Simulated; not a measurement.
## Geometry relaxation of TiVSi4 (part 1 of 2)

TiVSi4 (12 atoms in the cell), computed with DFT PBEsol, scalar-relativistic, plane waves, PAW, spin-polarised.

The structure derives from an entry of the Crystallography Open Database. It belongs to a series of runs on one base structure; here: 2 of 4 Ti sites taken by V, cell and atoms relaxed. Figures and captions count atoms from 1; the log counts them from 0 in places.

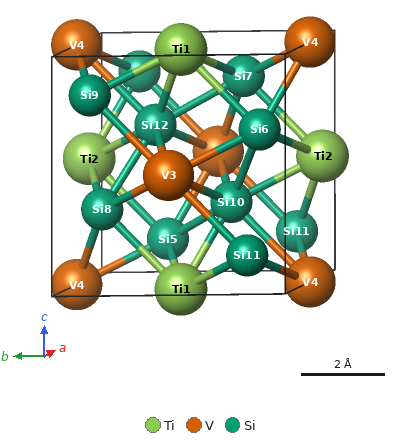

**Figure 1.** The starting structure (ball-and-stick view of the cell of the calculation, seen at an oblique angle; atoms are numbered from 1 in the order of the input).

Input:
```yaml
crystal:
  lattice:
    - [4.6346108176, 0.0, 0.0]
    - [0.0, -4.0274709981, 4.213464093]
    - [0.0, -4.0274709981, -4.213464093]
  atoms:
    - { symbol: Ti, position: [0.25, 0.5, 0.0] }
    - { symbol: Ti, position: [0.75, 0.0, 0.5] }
    - { symbol: V, position: [0.0, 0.5, 0.5], spin: 2.0 }
    - { symbol: V, position: [0.5, 0.0, 1.0], spin: 2.0 }
    - { symbol: Si, position: [0.75, 0.6626394757, 0.1626394757] }
    - { symbol: Si, position: [0.25, 0.1626394757, 0.6626394757] }
    - { symbol: Si, position: [0.75, 0.3373605243, 0.8373605243] }
    - { symbol: Si, position: [0.25, 0.8373605243, 0.3373605243] }
    - { symbol: Si, position: [0.0, 0.8373605243, 0.8373605243] }
    - { symbol: Si, position: [0.5, 0.3373605243, 0.3373605243] }
    - { symbol: Si, position: [0.0, 0.1626394757, 0.1626394757] }
    - { symbol: Si, position: [0.5, 0.6626394757, 0.6626394757] }
basis:
  ecutwfc: 420
kpoints:
  mp_grid: { grid: [8, 6, 6] }
hamiltonian:
  xc: pbesol
scf:
  occupations: { method: gaussian, width: 0.1 }
output:
  forces: true
  stress: true
  eigenvalues: true
  populations: true
magnetization:
  spin_polarized: true
relax:
  adjacent_minimum: "off"
  f_tol: 0.015
  max_steps: 60
  cell: { stress_tol: 0.15 }
```

Hardware: 2 threads of AMD EPYC (Zen 3), 32 GiB of memory available, shared host.

Launch command:
```bash
dft run input.yaml --threads 2 --pin off --max-ram 5120MiB --backend cpu --events-out ev --progress --plain --runs-dir out
```

Output:
```
Engine: dft, x86_64-unknown-linux-gnu
Pseudopotentials: kind: paw
Pseudopotential: Ti, paw, valence charge 12, recommended cutoff 420 eV (normal), Ti.paw
Pseudopotential: V, paw, valence charge 13, recommended cutoff 420 eV (normal), V.paw
Pseudopotential: Si, paw, valence charge 4, recommended cutoff 420 eV (normal), Si.paw
Functional definition: PBEsol
  exchange = pbesol_x
  correlation = pbesol_c
Crystal: 12 atoms, lattice volume = 157.295 Å³
Basis set: ecut = 420 eV, 3081 PW (Γ), exchange–correlation on 64×80×80 points (8 copies of the dense FFT grid, shifted against one another)
Bands: 55, of which v1, the nominal top of the filled ones, is band 41 counted from 1 (40 counted from 0)
Symmetry: 8 space group operations
Space group: F222 (ITA 22), of the structure as read, at distance tolerance 5.4e-5 Å
Magnetic group: BNS 22.45 (UNI 143), of the structure as read, at distance tolerance 5.4e-5 Å
k-points: 65 of 288 (time reversal used)
Non-local potential: Ti, projectors of the file, l = 0: 3, l = 1: 2, l = 2: 3, l = 3: 1
Non-local potential: V, projectors of the file, l = 0: 3, l = 1: 2, l = 2: 3, l = 3: 1
Non-local potential: Si, projectors of the file, l = 0: 2, l = 1: 2, l = 2: 2
PAW form: soft (Blöchl's): semilocal exchange-correlation on the pseudo side does not see the compensation charge
PAW frozen core: Ti, regenerated for the run's functional, and the local potential with it (the file was generated under x = pbe(κ = 0.804, μ = 0.2195149727645171), c = pbe(β = 0.06672455060314922))
PAW frozen core: V, regenerated for the run's functional, and the local potential with it (the file was generated under x = pbe(κ = 0.804, μ = 0.2195149727645171), c = pbe(β = 0.06672455060314922))
PAW frozen core: Si, regenerated for the run's functional, and the local potential with it (the file was generated under x = pbe(κ = 0.804, μ = 0.2195149727645171), c = pbe(β = 0.06672455060314922))
PAW one-centre angular grid: Ti, 590 points (default); XC on 64 Gauss nodes
PAW one-centre angular grid: V, 590 points (default); XC on 64 Gauss nodes
PAW one-centre angular grid: Si, 110 points (default); XC on 64 Gauss nodes
Initial density: superposition of atomic densities (chi_scale 0.1, normalization cell)
Starting moments: Σ|m| = 4 μB on 2 of 12 sites
Initial wavefunctions: pseudopotential atomic-orbital guess
Functional: x = pbesol(κ = 0.804, μ = 0.12345679012345678), c = pbesol(β = 0.046)
SCF iter   1: F=—  HF=-15697.730744 eV  |F-HF|=—  |Δ(HF+E_count)|=         —  Δρ=5.26e-2 (↑5.26e-2 ↓2.03e-2)  dr2=5.73e0  dr2_m=1.23e0  M=1.546 μB ∫|m|=2.941 μB  β_m=0.30  ethr=3.10e-3  ⟨swp⟩=7.2  Hψ=30221  notcnv=0
Mixer restart at iter 1: flushing history
preconditioner: auto → Kerker (q_TF=auto, 2.448 Å⁻¹)  [metal: Δε(μ)=0.015 eV  Ē_g=7.120 eV  σ=0.100 eV  W_gap=0.08  n_scr=34 (ndim 8)  ℏωp=20.9 eV  f_vac=0.000  D(μ)=4.30/eV (n_scr^D=30)]
spin=Collinear: Kerker preconditioning applied to the charge; magnetization (m = ρ↑ − ρ↓) channel mixes plain (no charge-response kernel on spin).
SCF iter   2: F=—  HF=-15696.193473 eV  |F-HF|=—  |Δ(HF+E_count)|=    1.54e0  Δρ=2.95e-2 (↑2.95e-2 ↓2.04e-2)  dr2=1.49e0  dr2_m=6.09e-1  M=1.442 μB ∫|m|=2.871 μB  β_m=0.47  ethr=3.10e-3  ⟨swp⟩=2.9  Hψ=11233  notcnv=0  defer=828
SCF iter   3: F=—  HF=-15696.795247 eV  |F-HF|=—  |Δ(HF+E_count)|=   6.02e-1  Δρ=1.84e-2 (↑1.03e-2 ↓1.84e-2)  dr2=7.29e-1  dr2_m=2.09e-1  M=1.117 μB ∫|m|=2.466 μB  β_m=0.74  ethr=1.82e-3  ⟨swp⟩=2.0  Hψ=8588  notcnv=0  defer=833
SCF iter   4: F=—  HF=-15697.585282 eV  |F-HF|=—  |Δ(HF+E_count)|=   7.90e-1  Δρ=9.82e-3 (↑9.82e-3 ↓8.18e-3)  dr2=3.71e-1  dr2_m=5.80e-2  M=0.591 μB ∫|m|=1.612 μB  β_m=0.76  ethr=8.89e-4  ⟨swp⟩=3.1  Hψ=13145  notcnv=0  defer=836
SCF iter   5: F=—  HF=-15697.529431 eV  |F-HF|=—  |Δ(HF+E_count)|=   5.59e-2  Δρ=8.87e-3 (↑8.87e-3 ↓3.63e-3)  dr2=2.44e-1  dr2_m=2.24e-2  M=0.378 μB ∫|m|=1.134 μB  β_m=0.81  ethr=4.53e-4  ⟨swp⟩=3.0  Hψ=14498  notcnv=0  defer=780
SCF iter   6: F=—  HF=-15697.707675 eV  |F-HF|=—  |Δ(HF+E_count)|=         —  Δρ=1.20e-2 (↑1.20e-2 ↓4.31e-3)  dr2=1.52e-1  dr2_m=9.28e-2  M=0.094 μB ∫|m|=0.516 μB  β_m=0.81  ethr=2.97e-4  ⟨swp⟩=2.0  Hψ=8868  notcnv=0  defer=780
Mixer restart at iter 6: flushing history
SCF iter   7: F=—  HF=-15697.726266 eV  |F-HF|=—  |Δ(HF+E_count)|=   1.86e-2  Δρ=6.88e-3 (↑2.15e-3 ↓6.88e-3)  dr2=5.47e-2  dr2_m=2.24e-2  M=0.044 μB ∫|m|=0.260 μB  β_m=0.84  ethr=1.86e-4  ⟨swp⟩=2.8  Hψ=13448  notcnv=0  defer=780
SCF iter   8: F=—  HF=-15697.727264 eV  |F-HF|=—  |Δ(HF+E_count)|=   9.98e-4  Δρ=3.79e-3 (↑3.79e-3 ↓9.42e-4)  dr2=3.16e-2  dr2_m=5.09e-3  M=0.022 μB ∫|m|=0.141 μB  β_m=0.81  ethr=6.67e-5  ⟨swp⟩=2.3  Hψ=13759  notcnv=0  defer=769
SCF iter   9: F=—  HF=-15697.724619 eV  |F-HF|=—  |Δ(HF+E_count)|=   2.65e-3  Δρ=8.21e-4 (↑3.86e-4 ↓8.21e-4)  dr2=3.19e-3  dr2_m=2.07e-4  M=0.004 μB ∫|m|=0.032 μB  β_m=0.77  ethr=3.86e-5  ⟨swp⟩=2.8  Hψ=12714  notcnv=0  defer=783
SCF iter  10: F=—  HF=-15697.724405 eV  |F-HF|=—  |Δ(HF+E_count)|=   2.15e-4  Δρ=4.62e-4 (↑1.54e-4 ↓4.62e-4)  dr2=1.04e-3  dr2_m=3.64e-5  M=0.001 μB ∫|m|=0.014 μB  β_m=0.82  ethr=3.89e-6  ⟨swp⟩=2.0  Hψ=8019  notcnv=0  defer=775
SCF iter  11: F=—  HF=-15697.724291 eV  |F-HF|=—  |Δ(HF+E_count)|=   1.14e-4  Δρ=1.61e-4 (↑1.61e-4 ↓1.26e-4)  dr2=1.21e-4  dr2_m=1.04e-6  M=0.000 μB ∫|m|=0.004 μB  β_m=0.88  ethr=1.27e-6  ⟨swp⟩=2.1  Hψ=9486  notcnv=0  defer=775
SCF iter  12: F=—  HF=-15697.724373 eV  |F-HF|=—  |Δ(HF+E_count)|=   8.21e-5  Δρ=5.60e-5 (↑5.60e-5 ↓2.61e-5)  dr2=8.33e-6  dr2_m=6.57e-7  M=0.000 μB ∫|m|=0.002 μB  β_m=0.94  ethr=1.47e-7  ⟨swp⟩=2.1  Hψ=9269  notcnv=0  defer=775
SCF iter  13: F=—  HF=-15697.724387 eV  |F-HF|=—  |Δ(HF+E_count)|=   1.35e-5  Δρ=4.82e-6 (↑4.82e-6 ↓3.18e-6)  dr2=5.57e-8  dr2_m=8.23e-9  M=-0.000 μB ∫|m|=0.000 μB  β_m=0.97  ethr=1.02e-8  ⟨swp⟩=2.0  Hψ=12014  notcnv=0  defer=775
SCF iter  14: F=—  HF=-15697.724387 eV  |F-HF|=—  |Δ(HF+E_count)|=   7.55e-8  Δρ=1.41e-6 (↑1.20e-6 ↓1.41e-6)  dr2=1.41e-8  dr2_m=2.61e-10  M=-0.000 μB ∫|m|=0.000 μB  β_m=0.98  ethr=6.79e-11  ⟨swp⟩=2.0  Hψ=12037  notcnv=0  defer=775
SCF iter  15: F=-15697.724387 eV  HF=-15697.724387 eV  |F-HF|=5.68e-10  |Δ(HF+E_count)|=   2.95e-9  Δρ=2.81e-7 (↑2.81e-7 ↓2.43e-7)  dr2=6.15e-10  dr2_m=7.04e-12  M=0.000 μB ∫|m|=0.000 μB  ethr=1.72e-11  ⟨swp⟩=9.5  Hψ=25949  notcnv=0
WARN: the starting moments were not kept: the SCF closed with an absolute magnetisation of 8.7e-6 μB, where they sum to 4 μB in size (2 sites). That is at most 0.1 of that sum. Measured as dr2_m measures the in/out step, that magnetisation stands 6.6e-12 eV from none, at or under the dr2_threshold of 1.0e-7 eV: it is no larger than a step whose dr2_m would equal this threshold. The system may hold no moment; this SCF shows only that its start led to no more than that. To try another start: raise the starting moments (crystal.atoms[].spin, magnetization.per_species, magnetization.initial_magnetization, or on a non-collinear deck that types none of these the spinor_matrix: blocks that start its atoms; where the total moment is fixed, keep their sum and leave initial_magnetization as it is; typed ones take the place of any that the run laid by itself, positive ones on a crystal's lanthanoids without a Hubbard term where scf.initial_density.shell_occupations: [] is typed) or, if the notice of its spin-set hold's release reads "site moments contracting" or "site moments show no strong build", lengthen the hold (scf.mixing.spin_hold: { on: { confirm: 4 } }). Each may lead to a state that holds a moment. A second SCF, from the converged charge density, with the starting moments and any scf.initial_density.shell_occupations laid on it anew, would have followed, and was not run: the deck does not ask for one (magnetization.retry_lost_moments is false, the default). To let it run, set magnetization.retry_lost_moments: true and run the deck again, where that key's refused combinations let it; where memory then withholds it, that run's warning says so.
SCF 1 converged in 15 iterations: F = -15697.724387 eV  dr2 = 6.15e-10
  greatest PAW one-centre occupation: 1.000 electrons in one spin orbital (limit 2), on the V atom at site 3 (counted from 0), in its partial waves of l = 0
relax step   1: F+E_penalty+E_count = -15697.72438686 eV  Δ(F+E_penalty+E_count) = +0.000e0 eV  max|allowed force component| = 1.040e-1 eV/Å  Δτ_max = 0.0000 Å  P = -0.358 GPa  Ω = 157.295 Å³  (15 SCF iters, dr2 threshold 1.00e-7 eV, accepted)
Crystal: 12 atoms, lattice volume = 157.051 Å³
Initial density: handed on by an earlier stage of this run
Starting moments: Σ|m| = 4 μB on 2 of 12 sites; this step starts from the density that it was given
Initial wavefunctions: those handed on with the density
iter 1 solved again at ethr=1.99e-6 eV; its pass at ethr=3.10e-3 eV (dr2=1.63e-3 eV) is discarded
SCF iter   1: F=—  HF=-15697.731747 eV  |F-HF|=—  |Δ(HF+E_count)|=         —  Δρ=6.50e-4 (↑4.18e-4 ↓6.50e-4)  dr2=1.66e-3  dr2_m=1.28e-4  M=0.002 μB ∫|m|=0.007 μB  β_m=0.65  ethr=1.99e-6  ⟨swp⟩=2.0  Hψ=33462  notcnv=0
preconditioner: auto → Kerker (q_TF=auto, 2.198 Å⁻¹)  [metal: Δε(μ)=0.002 eV  Ē_g=6.727 eV  σ=0.100 eV  W_gap=0.01  n_scr=30 (ndim 8)  ℏωp=21.0 eV  f_vac=0.000  D(μ)=3.32/eV (n_scr^D=18)]
spin=Collinear: Kerker preconditioning applied to the charge; magnetization (m = ρ↑ − ρ↓) channel mixes plain (no charge-response kernel on spin).
SCF iter   2: F=—  HF=-15697.731629 eV  |F-HF|=—  |Δ(HF+E_count)|=   1.18e-4  Δρ=2.98e-4 (↑1.93e-4 ↓2.98e-4)  dr2=3.55e-4  dr2_m=2.65e-5  M=0.001 μB ∫|m|=0.004 μB  β_m=0.65  ethr=1.99e-6  ⟨swp⟩=1.7  Hψ=9519  notcnv=0
SCF iter   3: F=—  HF=-15697.731572 eV  |F-HF|=—  |Δ(HF+E_count)|=   5.63e-5  Δρ=5.84e-5 (↑5.84e-5 ↓5.47e-5)  dr2=2.02e-5  dr2_m=5.16e-7  M=0.000 μB ∫|m|=0.001 μB  β_m=0.62  ethr=4.32e-7  ⟨swp⟩=2.0  Hψ=10682  notcnv=0
SCF iter   4: F=—  HF=-15697.731570 eV  |F-HF|=—  |Δ(HF+E_count)|=   2.81e-6  Δρ=3.34e-5 (↑2.41e-5 ↓3.34e-5)  dr2=5.63e-6  dr2_m=1.94e-7  M=0.000 μB ∫|m|=0.001 μB  β_m=0.67  ethr=2.46e-8  ⟨swp⟩=2.0  Hψ=11374  notcnv=0
SCF iter   5: F=—  HF=-15697.731570 eV  |F-HF|=—  |Δ(HF+E_count)|=   3.85e-7  Δρ=1.62e-5 (↑8.10e-6 ↓1.62e-5)  dr2=8.26e-7  dr2_m=4.98e-8  M=0.000 μB ∫|m|=0.000 μB  β_m=0.70  ethr=6.87e-9  ⟨swp⟩=2.0  Hψ=8150  notcnv=0
iter 6 did not close the SCF: its close was put off for a magnetic moment that had not settled (scf_convergence_deferred on its scf_iter line)
SCF iter   6: F=-15697.731570 eV  HF=-15697.731570 eV  |F-HF|=1.69e-7  |Δ(HF+E_count)|=   2.47e-7  Δρ=4.87e-6 (↑3.45e-6 ↓4.87e-6)  dr2=1.90e-7  dr2_m=3.53e-9  M=0.000 μB ∫|m|=0.000 μB  β_m=0.76  ethr=1.01e-9  ⟨swp⟩=3.5  Hψ=28312  notcnv=0
SCF iter   7: F=-15697.731570 eV  HF=-15697.731570 eV  |F-HF|=3.28e-7  |Δ(HF+E_count)|=   4.89e-9  Δρ=6.34e-6 (↑6.34e-6 ↓5.43e-6)  dr2=3.53e-7  dr2_m=3.29e-10  M=0.000 μB ∫|m|=0.000 μB  ethr=2.32e-10  ⟨swp⟩=1.8  Hψ=16896  notcnv=0
the starting moments were not kept: the SCF closed with an absolute magnetisation of 7.4e-5 μB, where they sum to 4 μB in size (2 sites). That is at most 0.1 of that sum. Measured as dr2_m measures the in/out step, that magnetisation stands 7.1e-10 eV from none, at or under the dr2_threshold of 1.2e-6 eV: it is no larger than a step whose dr2_m would equal this threshold.
SCF 2 converged in 7 iterations: F = -15697.731570 eV  dr2 = 3.53e-7
relax step   2: F+E_penalty+E_count = -15697.73156987 eV  Δ(F+E_penalty+E_count) = -7.183e-3 eV  max|allowed force component| = 4.076e-2 eV/Å  Δτ_max = 0.0061 Å  P = -0.056 GPa  Ω = 157.051 Å³  energy of the carried Pulay correction = +5.859e-5 eV  (7 SCF iters, dr2 threshold 1.20e-6 eV, accepted)
Crystal: 12 atoms, lattice volume = 157.047 Å³
Basis set: ecut = 420 eV, 3089 PW (Γ), exchange–correlation on 64×80×80 points (8 copies of the dense FFT grid, shifted against one another)
iter 1 solved again at ethr=1.25e-7 eV; its pass at ethr=3.10e-3 eV (dr2=1.03e-4 eV) is discarded
SCF iter   1: F=—  HF=-15697.732407 eV  |F-HF|=—  |Δ(HF+E_count)|=         —  Δρ=1.69e-4 (↑1.24e-4 ↓1.69e-4)  dr2=1.21e-4  dr2_m=7.54e-6  M=-0.000 μB ∫|m|=0.001 μB  β_m=0.65  ethr=1.25e-7  ⟨swp⟩=2.7  Hψ=31659  notcnv=0
preconditioner: auto → Kerker (q_TF=auto, 2.198 Å⁻¹)  [metal: Δε(μ)=0.017 eV  Ē_g=6.729 eV  σ=0.100 eV  W_gap=0.09  n_scr=30 (ndim 8)  ℏωp=21.0 eV  f_vac=0.000  D(μ)=3.33/eV (n_scr^D=18)]
spin=Collinear: Kerker preconditioning applied to the charge; magnetization (m = ρ↑ − ρ↓) channel mixes plain (no charge-response kernel on spin).
SCF iter   2: F=—  HF=-15697.732389 eV  |F-HF|=—  |Δ(HF+E_count)|=   1.88e-5  Δρ=7.24e-5 (↑5.33e-5 ↓7.24e-5)  dr2=2.32e-5  dr2_m=1.53e-6  M=-0.000 μB ∫|m|=0.001 μB  β_m=0.65  ethr=1.25e-7  ⟨swp⟩=2.4  Hψ=12008  notcnv=0
SCF iter   3: F=—  HF=-15697.732384 eV  |F-HF|=—  |Δ(HF+E_count)|=   4.39e-6  Δρ=2.23e-5 (↑2.15e-5 ↓2.23e-5)  dr2=4.07e-6  dr2_m=2.37e-8  M=-0.000 μB ∫|m|=0.000 μB  β_m=0.57  ethr=2.82e-8  ⟨swp⟩=2.1  Hψ=10108  notcnv=0
SCF iter   4: F=—  HF=-15697.732384 eV  |F-HF|=—  |Δ(HF+E_count)|=   6.50e-7  Δρ=7.36e-6 (↑7.36e-6 ↓7.23e-6)  dr2=1.86e-7  dr2_m=4.14e-9  M=-0.000 μB ∫|m|=0.000 μB  β_m=0.69  ethr=4.97e-9  ⟨swp⟩=2.1  Hψ=10567  notcnv=0
SCF iter   5: F=-15697.732384 eV  HF=-15697.732384 eV  |F-HF|=2.04e-8  |Δ(HF+E_count)|=  2.04e-10  Δρ=2.27e-6 (↑2.27e-6 ↓1.95e-6)  dr2=2.67e-8  dr2_m=1.66e-10  M=-0.000 μB ∫|m|=0.000 μB  ethr=2.27e-10  ⟨swp⟩=2.8  Hψ=22437  notcnv=0
the starting moments were not kept: the SCF closed with an absolute magnetisation of 4.7e-5 μB, where they sum to 4 μB in size (2 sites). That is at most 0.1 of that sum. Measured as dr2_m measures the in/out step, that magnetisation stands 2.8e-10 eV from none, at or under the dr2_threshold of 6.4e-7 eV: it is no larger than a step whose dr2_m would equal this threshold.
SCF 3 converged in 5 iterations: F = -15697.732384 eV  dr2 = 2.67e-8
relax step   3: F+E_penalty+E_count = -15697.73238355 eV  Δ(F+E_penalty+E_count) = -8.137e-4 eV  max|allowed force component| = 8.705e-3 eV/Å  Δτ_max = 0.0020 Å  P = -0.019 GPa  Ω = 157.047 Å³  energy of the carried Pulay correction = +5.949e-5 eV  (5 SCF iters, dr2 threshold 6.39e-7 eV, accepted)
Initial wavefunctions: pseudopotential atomic-orbital guess (no wavefunctions were taken with the density)
iter 1 solved again at ethr=3.90e-7 eV; its pass at ethr=3.10e-3 eV (dr2=3.20e-4 eV) is discarded
SCF iter   1: F=—  HF=-15697.732349 eV  |F-HF|=—  |Δ(HF+E_count)|=         —  Δρ=2.27e-5 (↑2.27e-5 ↓2.27e-5)  dr2=7.72e-8  dr2_m=3.04e-10  M=-0.000 μB ∫|m|=0.000 μB  β_m=0.65  ethr=3.90e-7  ⟨swp⟩=3.1  Hψ=47578  notcnv=0
eigensolver tolerance schedule: the retry pair's looser diagonalisation over-reported the residual by 4144.79 of it (diagonalisation noise at 1.09 of the residual, at the tolerance the schedule requests for it); recorded, not acted on — ethr = c·dr2/N_el stays at c = 1.0e-1
preconditioner: auto → Kerker (q_TF=auto, 2.198 Å⁻¹)  [metal: Δε(μ)=0.017 eV  Ē_g=6.729 eV  σ=0.100 eV  W_gap=0.10  n_scr=30 (ndim 8)  ℏωp=21.0 eV  f_vac=0.000  D(μ)=3.33/eV (n_scr^D=18)]
spin=Collinear: Kerker preconditioning applied to the charge; magnetization (m = ρ↑ − ρ↓) channel mixes plain (no charge-response kernel on spin).
SCF iter   2: F=—  HF=-15697.732347 eV  |F-HF|=—  |Δ(HF+E_count)|=   1.22e-6  Δρ=8.12e-6 (↑8.12e-6 ↓8.12e-6)  dr2=1.06e-8  dr2_m=1.07e-10  M=-0.000 μB ∫|m|=0.000 μB  β_m=0.65  ethr=9.41e-11  ⟨swp⟩=2.1  Hψ=11178  notcnv=0
SCF iter   3: F=—  HF=-15697.732347 eV  |F-HF|=—  |Δ(HF+E_count)|=   1.13e-7  Δρ=5.47e-7 (↑5.47e-7 ↓4.05e-7)  dr2=2.11e-9  dr2_m=1.64e-11  M=-0.000 μB ∫|m|=0.000 μB  β_m=0.56  ethr=1.29e-11  ⟨swp⟩=1.3  Hψ=7326  notcnv=0
SCF iter   4: F=—  HF=-15697.732347 eV  |F-HF|=—  |Δ(HF+E_count)|=  3.84e-10  Δρ=3.05e-7 (↑3.05e-7 ↓1.54e-7)  dr2=5.24e-10  dr2_m=1.24e-11  M=-0.000 μB ∫|m|=0.000 μB  β_m=0.78  ethr=2.57e-12  ⟨swp⟩=2.0  Hψ=8255  notcnv=0
SCF iter   5: F=—  HF=-15697.732347 eV  |F-HF|=—  |Δ(HF+E_count)|=   1.33e-9  Δρ=1.96e-7 (↑1.96e-7 ↓1.49e-7)  dr2=4.14e-10  dr2_m=2.36e-12  M=-0.000 μB ∫|m|=0.000 μB  β_m=0.89  ethr=1.00e-12  ⟨swp⟩=2.0  Hψ=12028  notcnv=0
SCF iter   6: F=-15697.732347 eV  HF=-15697.732347 eV  |F-HF|=3.69e-10  |Δ(HF+E_count)|=  1.13e-10  Δρ=1.87e-7 (↑1.87e-7 ↓1.70e-7)  dr2=3.80e-10  dr2_m=1.16e-13  M=-0.000 μB ∫|m|=0.000 μB  ethr=1.00e-12  ⟨swp⟩=3.5  Hψ=22520  notcnv=0
the starting moments were not kept: the SCF closed with an absolute magnetisation of 1.4e-6 μB, where they sum to 4 μB in size (2 sites). That is at most 0.1 of that sum. Measured as dr2_m measures the in/out step, that magnetisation stands 2.5e-13 eV from none, at or under the dr2_threshold of 1.1e-9 eV: it is no larger than a step whose dr2_m would equal this threshold.
SCF 4 converged in 6 iterations: F = -15697.732347 eV  dr2 = 3.80e-10
relax step   4: F+E_penalty+E_count = -15697.73234719 eV  Δ(F+E_penalty+E_count) = +3.635e-5 eV  max|allowed force component| = 8.702e-3 eV/Å  Δτ_max = 0.0000 Å  P = -0.019 GPa  Ω = 157.047 Å³  stress off target by 3.55e-2 GPa  SCF on the basis re-selected at this cell (its energy is not comparable with the rows above)  (6 SCF iters)
```

Run time: the PBEsol cell relaxation behind this (12 atoms in its input) took 3.9 min of wall time on 2 threads of AMD EPYC 7R43 (Zen 3). The machine was shared with other jobs. The program was a development build.
